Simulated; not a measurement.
Al₃Ni₃N: single-point calculation

- system: Al₃Ni₃N (slab, 7 atoms in the cell)
- method: DFT PBEsol, scalar-relativistic, plane waves, PAW, no spin polarisation

The structure derives from an entry of the Crystallography Open Database. It belongs to a series of runs on one base structure; here: N lifted by -0.55 A from its best place. Figures and captions count atoms from 1; the log counts them from 0 in places.

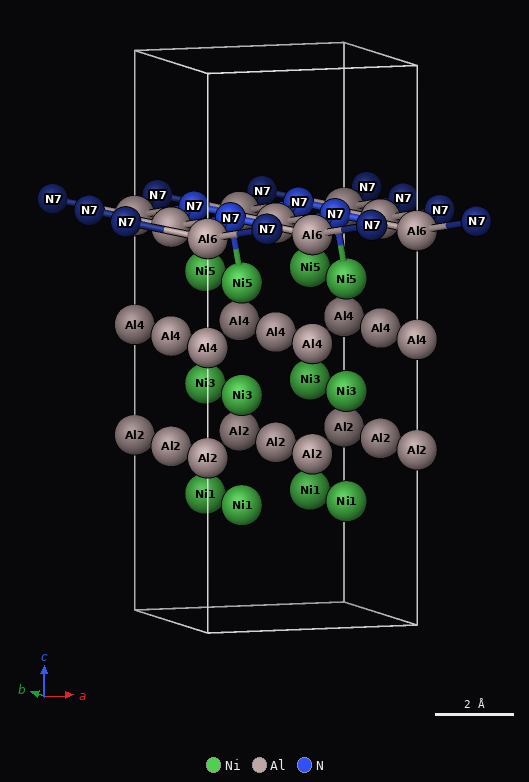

Fig. 1: The input geometry (ball-and-stick view of the 2 × 2 repeat of the cell, with the vacuum cut short, seen slightly off an axis; neighbours outside the cell are drawn fainter; atoms are numbered from 1 in the order of the input). An atom can appear more than once, as a periodic image.

The input:
```yaml
crystal:
  lattice:
    - [2.8621655562, 0.0, 0.0]
    - [0.0, 2.8621655562, 0.0]
    - [0.0, 0.0, 26.1554138905]
  atoms:
    - { symbol: Ni, position: [0.5, 0.5, 0.3249805198] }
    - { symbol: Al, position: [0.0, 0.0, 0.3796951109] }
    - { symbol: Ni, position: [0.5, 0.5, 0.4344097021] }
    - { symbol: Al, position: [0.0, 0.0, 0.4892465812] }
    - { symbol: Ni, position: [0.5, 0.5, 0.5461082211] }
    - { symbol: Al, position: [0.0, 0.0, 0.5974673309] }
    - { symbol: "N", position: [0.3333333333, 0.3333333333, 0.6130152715] }
basis:
  ecutwfc: 420
kpoints:
  mp_grid: { grid: [10, 10, 1] }
hamiltonian:
  xc: pbesol
scf:
  occupations: { method: gaussian, width: 0.1 }
output:
  forces: true
  stress: true
  eigenvalues: true
  write_density: true
  write_potential: true
  elf: true
  volumetric_format: npy
efield:
  axis: 3
  dipole_correction: true
  ramp_width: 0.04
```

Run on 2 threads of Intel Xeon @ 2.50GHz (Skylake/Cascade Lake), 16 GiB of memory available, shared host.

Command:
```bash
dft run input.yaml --threads 2 --pin off --max-ram 5120MiB --backend cpu --events-out ev --progress --plain --runs-dir out
```

What the program printed:
```
Engine: dft, x86_64-unknown-linux-gnu
Pseudopotentials: kind: paw
Pseudopotential: Ni, paw, valence charge 18, recommended cutoff 420 eV (normal), Ni.paw
Pseudopotential: Al, paw, valence charge 3, recommended cutoff 420 eV (normal), Al.paw
Pseudopotential: N, paw, valence charge 5, recommended cutoff 420 eV (normal), N.paw
Functional definition: PBEsol
  exchange = pbesol_x
  correlation = pbesol_c
Crystal: 7 atoms, lattice volume = 214.265 Å³
Basis set: ecut = 420 eV, 4187 PW (Γ), exchange–correlation on 40×40×360 points (8 copies of the dense FFT grid, shifted against one another)
Bands: 41, of which v1, the nominal top of the filled ones, is band 34 counted from 1 (33 counted from 0)
Symmetry: 2 space group operations
Space group: Cm (ITA 8), of the structure as read, at distance tolerance 6.0e-5 Å
k-points: 31 of 100 (time reversal used)
Non-local potential: Ni, projectors of the file, l = 0: 3, l = 1: 2, l = 2: 3, l = 3: 1
Non-local potential: Al, projectors of the file, l = 0: 2, l = 1: 2, l = 2: 1
Non-local potential: N, projectors of the file, l = 0: 2, l = 1: 2, l = 2: 1
PAW form: soft (Blöchl's): semilocal exchange-correlation on the pseudo side does not see the compensation charge
PAW frozen core: Ni, regenerated for the run's functional, and the local potential with it (the file was generated under x = pbe(κ = 0.804, μ = 0.2195149727645171), c = pbe(β = 0.06672455060314922))
PAW frozen core: Al, regenerated for the run's functional, and the local potential with it (the file was generated under x = pbe(κ = 0.804, μ = 0.2195149727645171), c = pbe(β = 0.06672455060314922))
PAW frozen core: N, regenerated for the run's functional, and the local potential with it (the file was generated under x = pbe(κ = 0.804, μ = 0.2195149727645171), c = pbe(β = 0.06672455060314922))
PAW one-centre angular grid: Ni, 590 points (default); XC on 64 Gauss nodes
PAW one-centre angular grid: Al, 110 points (default); XC on 64 Gauss nodes
PAW one-centre angular grid: N, 110 points (default); XC on 64 Gauss nodes
Initial density: superposition of atomic densities (neutral atoms: chi_scale 0, normalization atom), corrected by the library's trained network
Initial wavefunctions: pseudopotential atomic-orbital guess
Functional: x = pbesol(κ = 0.804, μ = 0.12345679012345678), c = pbesol(β = 0.046)
SCF iter   1: F=—  HF=-19365.223791 eV  |F-HF|=—  |Δ(HF+E_count)|=         —  Δρ=1.07e-2  dr2=1.82e-1  ethr=1.77e-3  p=-0.008 e·Å  D=-6.73e-3 V/Å  ΔV_dip=0.18 eV  dr2_dipole=4.92e-3  V_vac-E_F(+/−)=4.90/4.72 eV  ⟨swp⟩=10.9  Hψ=6974  notcnv=0  defer=1
efield: sawtooth ramp at fractional position 0.9490 (placed from the atoms, in the widest stretch of the axis that holds none; the zero of the levels goes with the place), width 0.0400; the density the first Hamiltonian is built on has a dipole p = -0.008 e·Å; the dipole correction subtracts the counter field D = -6.73e-3 V/Å, which shifts the + side's vacuum level by +0.18 eV against the − side's; the planar-averaged density in the ramp window peaks in size at 6.5e-6 e/Å³
preconditioner: auto → LDOS  [metal: Δε(μ)=0.079 eV  Ē_g=6.716 eV  σ=0.100 eV  W_gap=0.42  n_scr=38 (ndim 8)  ℏωp=16.8 eV  f_vac=0.594  D(μ)=3.09/eV (n_scr^D=12)  β→1.0]
SCF iter   2: F=—  HF=-19365.267664 eV  |F-HF|=—  |Δ(HF+E_count)|=   4.39e-2  Δρ=1.90e-2  dr2=5.34e-1  ethr=2.68e-4  p=-0.036 e·Å  D=-3.04e-2 V/Å  ΔV_dip=0.80 eV  dr2_dipole=1.95e-2  V_vac-E_F(+/−)=5.74/4.95 eV  ⟨swp⟩=2.7  Hψ=2810  notcnv=0  defer=56  recentre
SCF iter   3: F=—  HF=-19365.201517 eV  |F-HF|=—  |Δ(HF+E_count)|=   6.61e-2  Δρ=5.50e-3  dr2=4.32e-2  ethr=2.68e-4  p=-0.031 e·Å  D=-2.65e-2 V/Å  ΔV_dip=0.69 eV  dr2_dipole=1.20e-3  V_vac-E_F(+/−)=5.40/4.71 eV  ⟨swp⟩=2.9  Hψ=2730  notcnv=0  defer=56
SCF iter   4: F=—  HF=-19365.196764 eV  |F-HF|=—  |Δ(HF+E_count)|=   4.75e-3  Δρ=4.44e-4  dr2=8.39e-4  ethr=6.35e-5  p=-0.037 e·Å  D=-3.15e-2 V/Å  ΔV_dip=0.83 eV  dr2_dipole=3.43e-4  V_vac-E_F(+/−)=5.57/4.75 eV  ⟨swp⟩=2.0  Hψ=1969  notcnv=0  defer=56
SCF iter   5: F=—  HF=-19365.197266 eV  |F-HF|=—  |Δ(HF+E_count)|=   5.02e-4  Δρ=6.01e-4  dr2=4.75e-4  ethr=1.23e-6  p=-0.040 e·Å  D=-3.36e-2 V/Å  ΔV_dip=0.88 eV  dr2_dipole=5.29e-6  V_vac-E_F(+/−)=5.61/4.73 eV  ⟨swp⟩=2.4  Hψ=2380  notcnv=0  defer=56
SCF iter   6: F=—  HF=-19365.197211 eV  |F-HF|=—  |Δ(HF+E_count)|=   5.47e-5  Δρ=1.82e-4  dr2=5.40e-5  ethr=6.98e-7  p=-0.040 e·Å  D=-3.34e-2 V/Å  ΔV_dip=0.87 eV  dr2_dipole=3.89e-6  V_vac-E_F(+/−)=5.61/4.74 eV  ⟨swp⟩=2.1  Hψ=1557  notcnv=0  defer=56
SCF iter   7: F=—  HF=-19365.197163 eV  |F-HF|=—  |Δ(HF+E_count)|=   4.81e-5  Δρ=7.54e-5  dr2=1.26e-5  ethr=7.93e-8  p=-0.039 e·Å  D=-3.33e-2 V/Å  ΔV_dip=0.87 eV  dr2_dipole=2.71e-7  V_vac-E_F(+/−)=5.61/4.74 eV  ⟨swp⟩=2.5  Hψ=2332  notcnv=0  defer=56
SCF iter   8: F=—  HF=-19365.197177 eV  |F-HF|=—  |Δ(HF+E_count)|=   1.37e-5  Δρ=2.02e-5  dr2=1.54e-6  ethr=1.85e-8  p=-0.039 e·Å  D=-3.32e-2 V/Å  ΔV_dip=0.87 eV  dr2_dipole=2.60e-7  V_vac-E_F(+/−)=5.61/4.74 eV  ⟨swp⟩=2.1  Hψ=1566  notcnv=0  defer=56
SCF iter   9: F=—  HF=-19365.197179 eV  |F-HF|=—  |Δ(HF+E_count)|=   2.47e-6  Δρ=1.29e-5  dr2=3.92e-7  ethr=2.27e-9  p=-0.039 e·Å  D=-3.32e-2 V/Å  ΔV_dip=0.87 eV  dr2_dipole=5.38e-8  V_vac-E_F(+/−)=5.61/4.74 eV  ⟨swp⟩=2.1  Hψ=1801  notcnv=0  defer=56
SCF iter  10: F=-19365.197179 eV  HF=-19365.197179 eV  |F-HF|=8.02e-8  |Δ(HF+E_count)|=   3.58e-7  Δρ=6.71e-6  dr2=7.32e-8  ethr=1.47e-10  p=-0.039 e·Å  D=-3.32e-2 V/Å  ΔV_dip=0.87 eV  dr2_dipole=3.00e-9  V_vac-E_F(+/−)=5.61/4.74 eV  ⟨swp⟩=21.2  Hψ=11795  notcnv=0
SCF 1 converged in 10 iterations: F = -19365.197179 eV  dr2 = 7.32e-8
  greatest PAW one-centre occupation: 1.001 electrons in one spin orbital (limit 2), on the Ni atom at site 0 (counted from 0), in its partial waves of l = 1
```

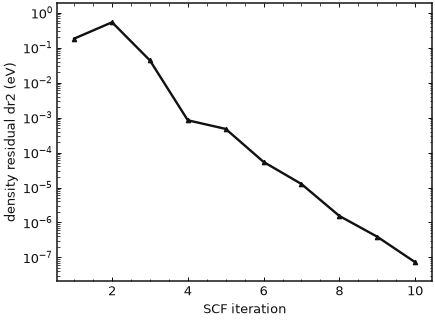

Fig. 2: Convergence of the self-consistent field: density residual dr2 against the SCF iteration. The residual comes down, with one marked jump up, by a factor of about 3, at step 2.

```
WARN: The input density's exchange-correlation potential varies sharply where the density is thin. Do not read a vacuum level from v_tot or v_xc, or from such a field of the output density. On a cell that repeats whose density bears no net charge and no dipole along the vacuum's axis use v_es (v_loc + v_h of the components); under efield.dipole_correction with no amplitude use v_es + v_field, which holds any external_charges[].barrier, or the levels of the report's work_function block, which leave it out; under a non-zero efield.amplitude the vacuum is tilted and has no level; on a cell that repeats and bears such a dipole with no correction it is tilted too, and efield.dipole_correction with no amplitude gives each side of its ramp a level where efield: is served; in a cell that repeats whose density bears a net charge (total_charge, or a fill off its count) it is curved and has none; of a slab under crystal.periodic whose density bears no net charge use v_es, which has a level on each side, short of where the two are joined; of another it falls or rises all the way out and has none; of a slab beside external_charges read slab_vacuum_level instead, which it has where they leave it neutral. The grid or the basis barely resolves most such structure, and the values can differ between equally converged runs; as a rule a tighter scf.convergence.dr2_threshold does not remove it. Where the density itself ripples (under the LDA too) a higher basis.ecutwfc lessens it. The files hold the spikes' plane waves up to the density's cutoff. Files: v_tot and the like, and their columns of v_z.tsv (output.write_potential); v_xc and the like, and their columns of v_comp_z.tsv (output.write_potential_components); where files of the output density stand in their place, no point of their own thin density is over the threshold below, and this is of outcome.potential() and, of a run that writes arrays (npy), the arrays of these names. Measured: with its Gaussian average of σ = 0.25 Å subtracted twice, the exchange-correlation potential is over 0.1 eV at 938 of the grid points where the equally averaged density (valence and model cores) is under 1e-3 e/Å³, and 0.178 eV at the most among them, at an averaged density of 1.1e-7 e/Å³. See output.write_potential in the manual, Limitations
SCF converged after 10 iterations
Free energy (F): -19365.197179 eV
Harris-Foulkes:  -19365.197179 eV  (|F-HF|=8.02e-8)
Internal energy: -19365.182178 eV  (E = F + TS)
E sigma→0 (E₀):  -19365.189678 eV
Entropy (-TS):   -0.015002 eV (-2.143 meV/atom)
Fermi energy:    1.546225 eV
Dipole field:    D = -0.033133 V/Å  (p = -0.039233 e·Å, saw-weighted, corrected)
Work function:   Φ+ = 5.6112 eV   Φ− = 4.7446 eV
Levels:          The Fermi level and band energies are counted from a zero that moves with the ramp; work functions are not
--- Per-component energies (eV) ---
  E_band       = -1804.007267
  E_kinetic    = 1072.305029
  E_local      = -108621.701342  (includes V_loc(G=0)·N_el)
  E_nonlocal   = 2002.478473
  E_hartree    = 52933.234813
  E_xc         = -435.235439
  E_vxc        = -496.411885  (∫ρ·V_xc dr)
  E_paw        = -6286.611182  (= ΣΔE_a)
  E_vpaw       = -1626.307297  (= ΣTr[D̂ρ^β])
  E_aug_tail   = 0.001352  (compensation charges beyond the density's cutoff)
  E_efield     = 0.000650  (sawtooth field / dipole correction)
  E_vefield    = -0.803418  (∫n·V_field dr)
  E_ewald      = 39969.668086
  E_core_change = 0.677382  (= ΣΔE_core)
  E_smearing   = -0.015002  (= −TS)
  E_closure    = 0.000000  (closes the sum)
  Σ components = -19365.197179   (vs F -19365.197179, Δ=0.00e0)
--- Forces (eV/Å), atoms counted from 1 ---
  atom   1  Ni     0.00485297     0.00485297     0.70797412
  atom   2  Al     0.01125038     0.01125038    -1.02696422
  atom   3  Ni    -0.00046784    -0.00046784     0.60427794
  atom   4  Al    -0.04157949    -0.04157949    -0.16000590
  atom   5  Ni    -0.06736753    -0.06736753    -2.82042361
  atom   6  Al   -15.63555334   -15.63555334    -3.17663027
  atom   7  N     15.72887153    15.72887153     5.87166432
  max |Σ_I F_I| component: 1.08e-4 eV/Å
--- Stress (GPa, compression-positive) ---
        8.452916      12.127734       4.866307
       12.127734       8.452916       4.866307
        4.866309       4.866309       3.630844
  P = ⅓ Tr σ = 6.8456 GPa (68.456 kbar)
--- Band table (eV; the first three rows and the last of 31) ---
  k-point 0: bands = ["-101.6483", "-101.4976", "-100.6397", "-62.3277", "-62.1525", "-62.1452", "-62.0709", "-62.0663", "-62.0137", "-61.2005", "-61.1963", "-61.1954", "-14.4180", "-9.0960", "-7.3852", "-5.0778", "-2.8288", "-2.5120", "-2.1437", "-1.5818", "-1.3883", "-1.2785", "-0.9409", "-0.4502", "-0.4401", "-0.4062", "-0.1658", "-0.0025", "0.5353", "0.6087", "0.6883", "0.6904", "0.8891", "1.0110", "1.9690", "3.8161", "4.8940", "6.3620", "6.7866", "7.2286", "7.5357"]
  k-point 1: bands = ["-101.6482", "-101.4975", "-100.6396", "-62.3275", "-62.1538", "-62.1460", "-62.0724", "-62.0671", "-62.0135", "-61.2003", "-61.1982", "-61.1956", "-14.3190", "-8.9160", "-7.2231", "-4.9261", "-2.7737", "-2.6053", "-2.2332", "-1.6120", "-1.3867", "-1.2585", "-0.9620", "-0.5550", "-0.4144", "-0.3689", "-0.2350", "-0.0765", "0.3880", "0.5504", "0.6805", "0.7212", "0.9581", "0.9674", "2.0716", "3.9714", "5.1537", "6.0877", "6.5650", "6.9704", "7.4020"]
  k-point 2: bands = ["-101.6478", "-101.4971", "-100.6392", "-62.3272", "-62.1587", "-62.1468", "-62.0778", "-62.0674", "-62.0129", "-61.2043", "-61.1997", "-61.1952", "-14.0421", "-8.3832", "-6.7505", "-4.5416", "-3.3301", "-2.5693", "-2.1627", "-1.7349", "-1.3431", "-1.1597", "-0.9685", "-0.7057", "-0.4602", "-0.3337", "-0.2855", "-0.2568", "0.2177", "0.3435", "0.7002", "0.8092", "0.8326", "1.0920", "2.3154", "3.6256", "4.7016", "5.5715", "5.9708", "7.0830", "7.3271"]
  k-point 30: bands = ["-101.6452", "-101.4945", "-100.6366", "-62.3253", "-62.1754", "-62.1662", "-62.0936", "-62.0888", "-62.0096", "-61.2182", "-61.2174", "-61.1964", "-12.2385", "-4.5441", "-4.1389", "-3.4704", "-3.0122", "-2.5213", "-2.3651", "-2.0086", "-1.6866", "-1.4452", "-1.2810", "-1.1731", "-0.2020", "-0.0651", "0.2653", "0.4262", "0.5018", "0.7654", "0.9142", "1.3091", "1.3898", "2.4851", "2.6629", "3.0618", "3.6345", "3.9557", "4.1880", "4.2649", "4.9072"]
```

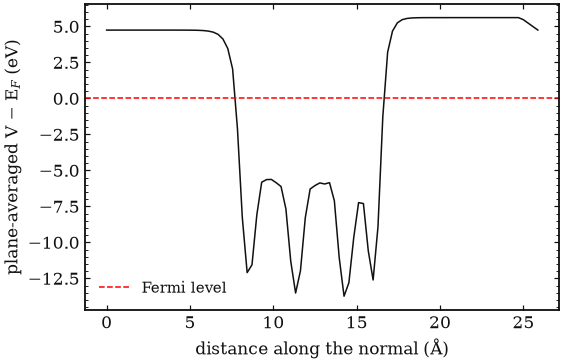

Fig. 3: Plane average of the electrostatic potential energy of an electron across the cell, from the Fermi level. The vacuum level lies 5.61 eV above the Fermi level on the upper side and 4.74 eV on the lower.

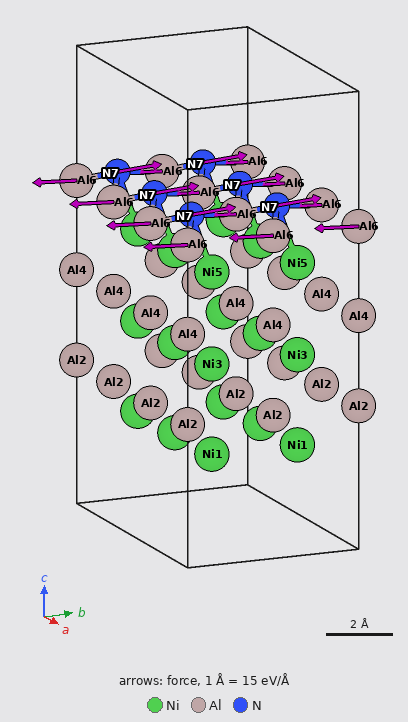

Fig. 4: Forces on the atoms as pink arrows (ball-and-stick view of the 3 × 2 repeat of the cell, with the vacuum cut short, seen slightly off an axis; atoms are numbered from 1 in the order of the input); the smallest are left out. The largest act on N7 (23.01 eV/Å); Al6 (22.34 eV/Å). The geometry is not a stationary point of this energy.

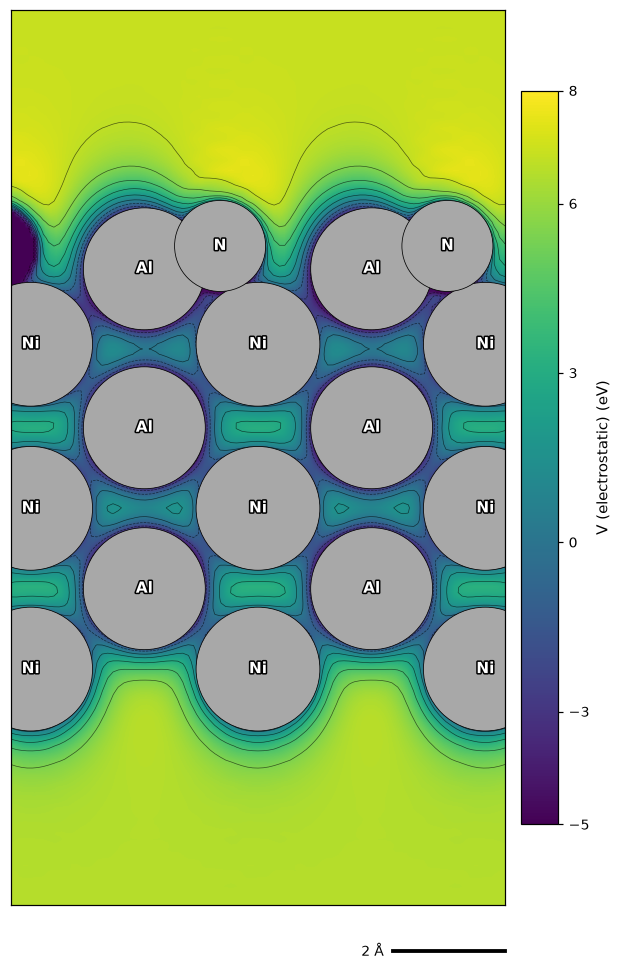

Fig. 5: Electrostatic potential energy of an electron on the (11̄0) plane of the calculation cell, a cut from vacuum to vacuum. Grey discs, where drawn, cover atomic cores. Atoms in the plane: Ni, Al and N. Core electrons are frozen (PAW), so the fields are smoothed inside the atomic spheres.

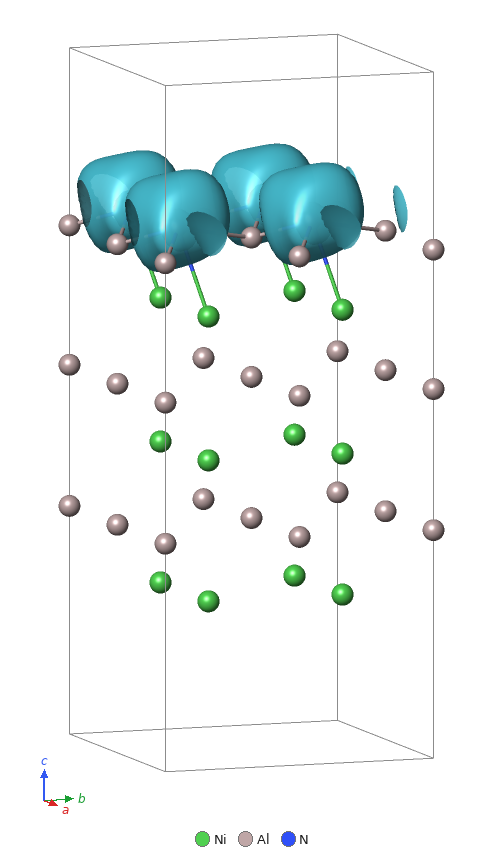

Fig. 6: Isosurface of the electron localisation function at 0.6 (cyan), seen slightly off an axis. Core shells and regions of very low density are left out. Sticks mark near contacts. Profiles from the grid: Al–N (1.41 Å): the ELF is about 0.85 at the midpoint. Ni–N (1.88 Å): the ELF is about 0.30 at the midpoint; a polar contact without a shared pair, in a metal.

Key numbers:

| quantity | value |
| --- | --- |
| outcome | converged |
| electrons treated | 68 |
| free energy | −19365.1972 eV |
| work function, top face | 5.61 eV |
| work function, bottom face | 4.74 eV |
| Fermi energy | 1.546 eV |
| gap on the k-point mesh | none (metallic) |
| work function (upper face) | 5.61 eV |
| largest force (length of the vector) | 23.006 eV/Å |
| wall time | 18 s (CPU time 36 s) |
| peak memory | 0.58 GiB |

Remarks:

Warnings of the run: the exchange-correlation potential is rough where the density is thin. The run has no spin polarisation, so a magnetic state may lie lower.
